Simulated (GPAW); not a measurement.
# How the form of the self-energy moves the gap of BaO (Fm-3m)

How much does the gap of BaO (Fm-3m) depend on the approximation to the self-energy?

Main program and level: GPAW 26.7.0; PBE and many-body steps on it, plane waves.

The database entry behind the starting cell differs from later determinations by our own check (about 0.7 % short), so it need not match the best structure at ambient conditions.

### 1. The structure

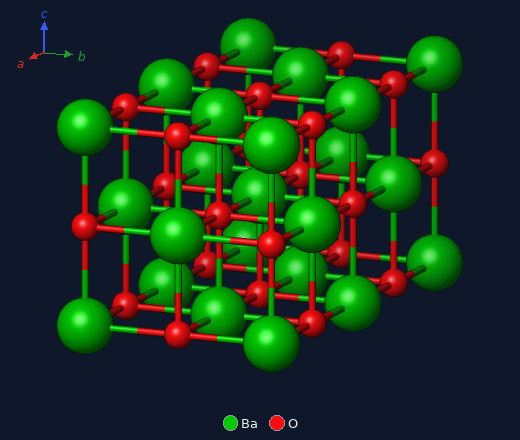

The cell as given, slightly off an axis (barium green, oxygen red). 2×1×1 cells are drawn. This picture shows the conventional cell, with its axes. Some periodic images of atoms are drawn too.

Coordinates:

```xyz
2
Lattice="0.0000 2.7500 2.7500 2.7500 0.0000 2.7500 2.7500 2.7500 0.0000" Properties=species:S:1:pos:R:3 pbc="T T T"
Ba    0.0000    0.0000    0.0000
O     2.7500    2.7500    2.7500
```

The cell and positions come from the Crystallography Open Database and are kept as given unless a step says otherwise. Spin-orbit coupling is left out unless a step names it.

### 2. Empty states on the mesh, 6×6×6 mesh, 228 bands

This step: GPAW 26.7.0; DFT, PBE, plane waves, PAW.

The sums over transitions need many empty states on a uniform mesh; this step solves for them.

run.py

```python
import json
import numpy as np
from gpaw.mpi import world
from gpaw import GPAW

calc = GPAW('gs.gpw').fixed_density(kpts={'size': (6, 6, 6), 'gamma': True},
    parallel={'domain': 1, 'band': 1},
    txt='nscf.txt')
calc.diagonalize_full_hamiltonian(nbands=228)
calc.write('full.gpw', mode='all')
res = {}
kpts = calc.get_ibz_k_points()
res['kpts'] = kpts
res['eigenvalues'] = [calc.get_eigenvalues(kpt=k) for k in range(len(kpts))]
res['n_electrons'] = calc.get_number_of_electrons()

if world.rank == 0:
    with open('result.json', 'w') as f:
        json.dump(res, f, default=lambda x: x.tolist())
```

Run with:

```sh
$ mpirun -n 4 gpaw python run.py
```

Numbers of over 12 decimals in the logs are rounded to 6 here.

Output:

```text
Diagonalizing LCAO Hamiltonian
Converting LCAO to pw mode
convergence criteria:
- Maximum integral of absolute [eigenst]ate change: 4e-08 eV^2 / valence electron
maximum number of iterations: 100

SCF iterations
|iter     |     time |      energy | eigst |  dens |
|iter:   1|  |             | +2.12 |       |
|iter:   2|  |             | +0.81 |       |
|iter:   3|  |             | -0.19 |       |
[...]
|iter:   7|  |             | -5.60 |       |
|iter:   8|  |             | -6.89 |       |
|iter:   9|  |             | -7.95c|       |
SCF steps: 9
  __  _  _
 | _ |_)|_||  |
 |__||  | ||/\| - 26.7.0

Input parameters:
  mode=PW(ecut=600.0),
  convergence={'density': 1e-06, 'bands': -3},
  gpts=array([24, 24, 24]),
  kpts=MonkhorstPack(size=(6, 6, 6), gamma=True),
  maxiter=100,
  nbands=15,
  occupations=Occupations(name='fermi-dirac', width=0.001, fixmagmom=False),
  parallel={'domain': 1, 'band': 1},
  xc=XC(name='PBE')
Matrix size: 1411x1411
# Writing to full.gpw (mode='all')
  [... matrices ...]

timing:  # [seconds]
  Total: 11.244  # ━━━━━━━━━━━━━━━━━━━━━━━━━━━━━━━━━━━━━━━━━━━━━━━━━━━━━━━━━━
```

Run time: 18 s. Hardware: 4 MPI ranks of Intel Xeon Platinum 8259CL at 2.50GHz (Skylake/Cascade Lake), shared host; peak memory 1.5 GiB.

Numbers from this step:

```
gap                                                           : 1.921 eV
k of the valence top                                          : 0.5, 0.5, 0
k of the conduction bottom                                    : 0.5, 0.5, 0
least direct gap                                              : 1.921 eV
k points computed                                             : 16
lowest point of the top converged band, above the valence top : 163.3931 eV
```

On this mesh the gap is 1.921 eV.

### 3. G0W0, Godby-Needs plasmon pole

G0W0 replaces the xc potential by the self-energy, built once from these orbitals. Only a window of levels is corrected, while the sums run over the empty bands that the input names.

This step: G0W0 with a vertex from the rALDA kernel on PBE, plane waves, PAW.

run.py

```python
import json
import numpy as np
from gpaw.mpi import world
from gpaw.response.g0w0 import G0W0

gw = G0W0('full.gpw',
    filename='gw',
    kpts=[0, 12],
    bands=(6, 10),
    ecut=175,
    nbands=218,
    integrate_gamma='WS',
    ppa=True,
    xc='rALDA',
    fxc_mode=None,
    fxc_modes=['GWP', 'GWS', 'GWG'],
    do_GW_too=True)
gw.calculate()
res = {mode: {k: v for k, v in r.items() if k != 'sigma_eskwn'}
       for mode, r in gw.all_results.items()}

if world.rank == 0:
    with open('result.json', 'w') as f:
        json.dump(res, f, default=lambda x: x.tolist())
```

Run with:

```sh
$ mpirun -n 4 gpaw python run.py
```

Output:

```text
Using integrator: PointIntegrator
FrequencyGridDescriptor(from 0.000+0.000j to 0.000+27.211j eV, 2 points)
Nonperiodic BCs:  [False False False]
Using integrator: PointIntegrator
FrequencyGridDescriptor(from 0.000+0.000j to 0.000+27.211j eV, 2 points)
Nonperiodic BCs:  [False False False]
  ___  _ _ _
 |   || | | |
 | | || | | |
 |__ ||_____|
 |___|

BZ k-points: Symmetries present (total): 48

  [... matrices ...]
216 k-points: 6 x 6 x 6 Monkhorst-Pack grid + [1/12,1/12,1/12]
16 k-points in the irreducible part of the Brillouin zone
       k-points in crystal coordinates                weights
   0:     0.00000000    0.00000000    0.00000000          1/216
   1:     0.16666667    0.16666667    0.00000000          6/216
   2:     0.16666667    0.16666667    0.16666667          8/216
   3:     0.33333333    0.16666667    0.16666667         12/216
   4:     0.33333333    0.33333333   -0.33333333         12/216
   5:     0.33333333    0.33333333    0.00000000          6/216
   6:     0.33333333    0.33333333    0.16666667         24/216
   7:     0.33333333    0.33333333    0.33333333          8/216
   8:     0.50000000    0.33333333   -0.33333333         24/216
   9:     0.50000000    0.33333333   -0.16666667         12/216
          ...
  15:     0.50000000    0.50000000    0.50000000          4/216

Distributing spins, k-points and bands (1 x 2 x 4) over 4 processes
Number of blocks: 1

Quasi particle states:
k-points (IBZ indices): [0, 12]
Band range: (6, 10)
  [... matrices ...]
Computational parameters:
Plane wave cut-off: 175 eV
Number of bands: 218
Coulomb cutoff: None
Broadening: 0.1 eV

fxc modes: GW, GWG, GWP, GWS
Kernel: rALDA
Using Godby-Needs plasmon-pole approximation:
  Fitting energy: i*E0, E0 = 1.000 Hartree
Summing all q:

Calculating screened Coulomb potential
No Coulomb truncation
FrequencyGridDescriptor(from 0.000+0.000j to 0.000+27.211j eV, 2 points)
Removing empty qpoint cache files...

Calculating chi0 body with:
    Ground state adapter containing:
    Number of spins: 1
    Number of kpoints: 216
    Number of irreducible kpoints: 16
    Number of completely occupied states: 8
    Number of partially occupied states: 8
    Occupied states memory: 1.6875 M / cpu

    Linear response parametrization:
    q_c: [1.3877787807814457e-17, 1.3877787807814457e-17, 1.3877787807814457e-17]
    Number of frequency points: 2
    Planewave cutoff: 175.0
    Number of bands: 218
    Number of planewaves: 229
    Broadening (eta): 1e-06
    comm.size: 4
    kncomm.size: 4
    blockcomm.size: 1

    Memory estimate of potentially large arrays:
        chi0_wGG: 1.600372 M / cpu
Integrating chi0 body.

Symmetries of q_c:
    Direct symmetries (Uq -> q): 48
    Indirect symmetries (TUq -> q): 0
In total 48 allowed symmetries.

  [... matrices ...]
16 groups of equivalent kpoints. 92.592593% reduction.

Integral kind: response function
Integrating chi0 head and wings.

Symmetries of q_c:
    Direct symmetries (Uq -> q): 48
    Indirect symmetries (TUq -> q): 0
In total 48 allowed symmetries.

  [... matrices ...]
16 groups of equivalent kpoints. 92.592593% reduction.

Integral kind: response function wings
Calculating rALDA kernel at 175.0 eV cutoff
q point 0 complete
q point 1 complete
q point 2 complete
q point 3 complete
q point 4 complete
q point 5 complete
[...]
q point 9 complete
q point 10 complete
q point 11 complete
[... the further q-points ...]

Results:
f:      Occupation numbers
eps:     KS-eigenvalues [eV]
vxc:     KS vxc [eV]
exx:     Exact exchange [eV]
sigma:   Self-energies [eV]
dsigma:  Self-energy derivatives
Z:       Renormalization factors
qp:      QP-energies [eV]

k-point 0 (0): (0.000, 0.000, 0.000)                GWP
band       f     eps     vxc     exx   sigma  dsigma       Z      qp
                                                                  GWP
   6   1.000   6.953 -19.347 -24.457   4.235  -0.354   0.738   6.308
   7   1.000   6.953 -19.347 -24.457   4.235  -0.354   0.738   6.308
   8   0.000  11.041 -11.006  -6.715  -4.009  -0.194   0.838  11.277
   9   0.000  12.069 -11.272  -6.274  -4.342  -0.194   0.838  12.619
                                                                  GWS
   6   1.000   6.953 -19.347 -24.457   4.204  -0.293   0.774   6.252
   7   1.000   6.953 -19.347 -24.457   4.204  -0.293   0.774   6.252
[...]
GWG
[...]
GW
[...]
k-point 1 (12): (0.500, 0.500, 0.000)                GWP
band       f     eps     vxc     exx   sigma  dsigma       Z      qp
                                                                  GWP
[...]
GWS
[...]
GWG
[...]
GW
[...]
7   1.000   7.385 -20.198 -24.983   3.775  -0.308   0.764   6.612
   8   0.000   9.306  -9.633  -5.405  -3.789  -0.175   0.851   9.680
   9   0.000  13.458 -13.593  -8.488  -4.073  -0.192   0.839  14.323
```

Wall time 39 min (4 MPI ranks); peak memory 4.5 GiB; 2.6 h of CPU time.

Numbers from this step:

| Item | Value |
| --- | --- |
| gap with the vertex in the polarisability | 2.794 eV |
| gap with the vertex in the self-energy | 3.538 eV |
| gap with the vertex in both | 3.307 eV |
| G0W0 gap on the points computed | 3.067 eV |
| least direct G0W0 gap on the computed points | 3.067 eV |
| Z at the valence top | 0.7643 |
| Z at the conduction bottom | 0.8509 |
| starting gap on the mesh | 1.921 eV |
| k of the valence top | 0.5, 0.5, 0 |
| k of the conduction bottom | 0.5, 0.5, 0 |

The gap on the mesh goes from 1.92 eV to 3.07 eV, a correction of +1.15 eV.

### 4. G0W0 with rALDA vertex

Edit run.py of step 3 so:

```diff
@@ -9,4 +9,4 @@
     bands=(6, 10),
-    ecut=175,
-    nbands=218,
+    ecut=105,
+    nbands=101,
     integrate_gamma='WS',
@@ -14,5 +14,3 @@
     xc='rALDA',
-    fxc_mode=None,
-    fxc_modes=['GWP', 'GWS', 'GWG'],
-    do_GW_too=True)
+    fxc_mode='GWG')
 gw.calculate()
```

Run with:

```sh
$ mpirun -n 4 gpaw python run.py
```

Output:

```text
Using integrator: PointIntegrator
FrequencyGridDescriptor(from 0.000+0.000j to 0.000+27.211j eV, 2 points)
Nonperiodic BCs:  [False False False]
Using integrator: PointIntegrator
FrequencyGridDescriptor(from 0.000+0.000j to 0.000+27.211j eV, 2 points)
Nonperiodic BCs:  [False False False]
  ___  _ _ _
 |   || | | |
 | | || | | |
 |__ ||_____|
 |___|

BZ k-points: Symmetries present (total): 48

  [... matrices ...]
216 k-points: 6 x 6 x 6 Monkhorst-Pack grid + [1/12,1/12,1/12]
16 k-points in the irreducible part of the Brillouin zone
       k-points in crystal coordinates                weights
   0:     0.00000000    0.00000000    0.00000000          1/216
   1:     0.16666667    0.16666667    0.00000000          6/216
   2:     0.16666667    0.16666667    0.16666667          8/216
[...]
9:     0.50000000    0.33333333   -0.16666667         12/216
          ...
  15:     0.50000000    0.50000000    0.50000000          4/216

Distributing spins, k-points and bands (1 x 2 x 4) over 4 processes
Number of blocks: 1

Quasi particle states:
k-points (IBZ indices): [0, 12]
Band range: (6, 10)
  [... matrices ...]
Computational parameters:
Plane wave cut-off: 105 eV
Number of bands: 101
Coulomb cutoff: None
Broadening: 0.1 eV

fxc modes: GWG
Kernel: rALDA
Using Godby-Needs plasmon-pole approximation:
  Fitting energy: i*E0, E0 = 1.000 Hartree
Summing all q:

Calculating screened Coulomb potential
No Coulomb truncation
FrequencyGridDescriptor(from 0.000+0.000j to 0.000+27.211j eV, 2 points)
Removing empty qpoint cache files...

Calculating chi0 body with:
    Ground state adapter containing:
    Number of spins: 1
    Number of kpoints: 216
    Number of irreducible kpoints: 16
    Number of completely occupied states: 8
[...]
Linear response parametrization:
    q_c: [1.3877787807814457e-17, 1.3877787807814457e-17, 1.3877787807814457e-17]
    Number of frequency points: 2
    Planewave cutoff: 105.0
    Number of bands: 101
    Number of planewaves: 113
    Broadening (eta): 1e-06
    comm.size: 4
    kncomm.size: 4
    blockcomm.size: 1

    Memory estimate of potentially large arrays:
        chi0_wGG: 0.389679 M / cpu
Integrating chi0 body.

Symmetries of q_c:
    Direct symmetries (Uq -> q): 48
    Indirect symmetries (TUq -> q): 0
In total 48 allowed symmetries.

  [... matrices ...]
16 groups of equivalent kpoints. 92.592593% reduction.

Integral kind: response function
Integrating chi0 head and wings.

Symmetries of q_c:
    Direct symmetries (Uq -> q): 48
    Indirect symmetries (TUq -> q): 0
In total 48 allowed symmetries.

  [... matrices ...]
16 groups of equivalent kpoints. 92.592593% reduction.

Integral kind: response function wings
Calculating rALDA kernel at 105.0 eV cutoff
q point 0 complete
q point 1 complete
q point 2 complete
[...]
q point 10 complete
q point 11 complete
[... the further q-points ...]

Results:
f:      Occupation numbers
eps:     KS-eigenvalues [eV]
vxc:     KS vxc [eV]
exx:     Exact exchange [eV]
sigma:   Self-energies [eV]
dsigma:  Self-energy derivatives
Z:       Renormalization factors
qp:      QP-energies [eV]

k-point 0 (0): (0.000, 0.000, 0.000)                GWG
band       f     eps     vxc     exx   sigma  dsigma       Z      qp
                                                                  GWG
   6   1.000   6.953 -19.347 -24.457   4.548  -0.309   0.764   6.524
   7   1.000   6.953 -19.347 -24.457   4.548  -0.309   0.764   6.524
   8   0.000  11.041 -11.006  -6.715  -3.292  -0.163   0.860  11.900
[...]
k-point 1 (12): (0.500, 0.500, 0.000)                GWG
band       f     eps     vxc     exx   sigma  dsigma       Z      qp
                                                                  GWG
[...]
8   0.000   9.306  -9.633  -5.405  -3.221  -0.160   0.862  10.174
   9   0.000  13.458 -13.593  -8.488  -3.563  -0.178   0.849  14.767
```

It took 8.1 min on 4 MPI ranks; peak memory 2.6 GiB; 32 min of CPU time.

Numbers from this step:

```
quasiparticle gap on the points computed              : 3.184 eV
least direct quasiparticle gap on the computed points : 3.184 eV
Z at the valence top                                  : 0.7737
Z at the conduction bottom                            : 0.8623
starting gap on the mesh                              : 1.921 eV
k of the valence top                                  : 0.5, 0.5, 0
k of the conduction bottom                            : 0.5, 0.5, 0
```

Against G0W0 in GPAW (6×6×6 mesh, 218 bands, screening to 175 eV, Godby-Needs plasmon pole), the gap moves by +0.117 eV.

### 5. Side by side

Times are wall times on 4 MPI ranks of Intel Xeon Platinum 8259CL at 2.50GHz (Skylake/Cascade Lake), shared host, good to a factor of about two.

```csv
run,mesh,bands,screening cutoff (eV),DFT gap (eV),gap on the mesh (eV),direct (eV),time
"G0W0, Godby-Needs plasmon pole",6×6×6,218,175,1.921,3.067,3.067,39 min
G0W0 with rALDA vertex,6×6×6,101,105,1.921,3.184,3.184,8.1 min
```

### 6. What came out

- G0W0, Godby-Needs plasmon pole: 3.067 eV
- G0W0 with rALDA vertex: 3.184 eV
- known limits: not at the basis limit; no spin-orbit coupling

**Reading.** G0W0 with rALDA vertex: +0.117 eV against G0W0, Godby-Needs plasmon pole, at other bands or cutoff, so not like for like. With the rALDA kernel as a vertex the gap is 2.79 eV (in the polarisability), 3.54 eV (in the self-energy) and 3.31 eV (in both), against 3.07 eV without. Bands and cutoff are finite, so the gap is not at the basis limit. The miss can reach some tenths of an eV and take either sign; the mesh is an error of its own. These stock PAW sets were not made for GW. In the G0W0 runs levels were corrected at 2 k points alone, so a gap called «on the mesh» is the least over those, and an edge elsewhere would be missed. The many-body steps are scalar-relativistic: spin-orbit coupling is not in them.

[Paths, hosts, dates, memory and timing lines, banners, echoed tables and standing remarks are left out of the program output.]

[Logs are printed without paths, hosts, clocks, repeated set-up lines and the standing remarks that a program may print on its own settings, such as how far it seeks lower states.]

[Runs of the session that timed out or met a known fault of the program may be left out.]

[Hosts, paths, dates, database ids (printed as entryN), source tags and the programs' standing remarks are cut or masked in the printed files.]
